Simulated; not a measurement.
**Single-point calculation of SnH₂SO**

- system: SnH₂SO
- method: RKS r2SCAN-D4/def2-TZVPP

The geometry is a minimum found at another level. The geometry comes from this level: PBE0-D4/def2-TZVP.

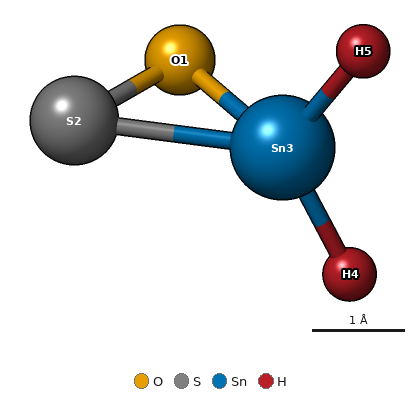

Figure 1. The structure (ball-and-stick view, seen at a tilt; atoms are numbered from 1 in the order of the input). Sticks mark near contacts. Bond lengths as drawn: H–Sn 1.69 Å, O–S 1.74 Å, O–Sn 2.01 Å and S–Sn 2.31 Å.

## The input
```yaml
crystal:
  periodic: [false, false, false]
  atoms:
    - {symbol: O, position_ang: [0.112009, -0.535608, 1.457985]}
    - {symbol: S, position_ang: [1.405083, -1.217819, 0.509602]}
    - {symbol: Sn, position_ang: [-0.160939, 0.237560, -0.375332]}
    - {symbol: H, position_ang: [-1.534102, -0.376624, -1.147160]}
    - {symbol: H, position_ang: [0.177959, 1.892491, -0.445095]}
basis:
  gaussian: {orbitals: def2-TZVPP}
hamiltonian: {xc: r2scan, dispersion: d4}
```

Machine: 2 threads of AMD EPYC, 15 GiB of memory available, shared host.

Launched with:
```bash
dft run in.yaml --threads 2 --pin off --events-out ev --progress --plain --max-ram 4352MiB
```

## Log
```
Functional definition: r2SCAN
  name "r2SCAN"
  cite "Furness, Kaplan, Ning, Perdew & Sun, J. Phys. Chem. Lett. 11, 8208 (2020) doi:10.1021/acs.jpclett.0c02405"
  cite "Furness, Kaplan, Ning, Perdew & Sun, J. Phys. Chem. Lett. 11, 9248 (2020) doi:10.1021/acs.jpclett.0c03077"
  parent r2scan
  parameter k0 = 0.174
  parameter k1 = 0.065
  parameter a1 = 4.9479
  exchange = r2scan_x(k0 = k0, k1 = k1, a1 = a1)
  correlation = r2scan_c
941 factors; their error is unknown
mean field evaluation 1: about -18739.9717 eV, gradient 6.0e1 eV
mean field evaluation 2: about -18614.2148 eV, gradient 1.9e2 eV
mean field evaluation 4: about -18746.4766 eV, gradient 1.1e1 eV
mean field evaluation 8: about -18746.6580 eV, gradient 2.3e-1 eV
mean field evaluation 16: about -18746.6487 eV, gradient 8.4e-4 eV
mean field -18746.64871103 eV, -688.9266331954 hartree, gradient 1.6e-5 eV, S^2 0.000000; 0 other end points of the search recorded, 0 dependent functions left out
reference -18746.64872360 eV, -688.9266336573 hartree; 24, 24 occupied and 127, 127 virtual orbitals, 941 factors
Total energy: -18746.67252291 eV, -688.9275082661 hartree
```

## Key numbers

```csv
quantity,value
outcome,converged
total energy,−18746.6725 eV
mean-field energy,−18746.6487 eV
dispersion energy,−0.0238 eV
SCF solution under orbital rotations,stable
wall time,2.7 s (CPU time 5 s)
peak memory,0.2 GiB
```
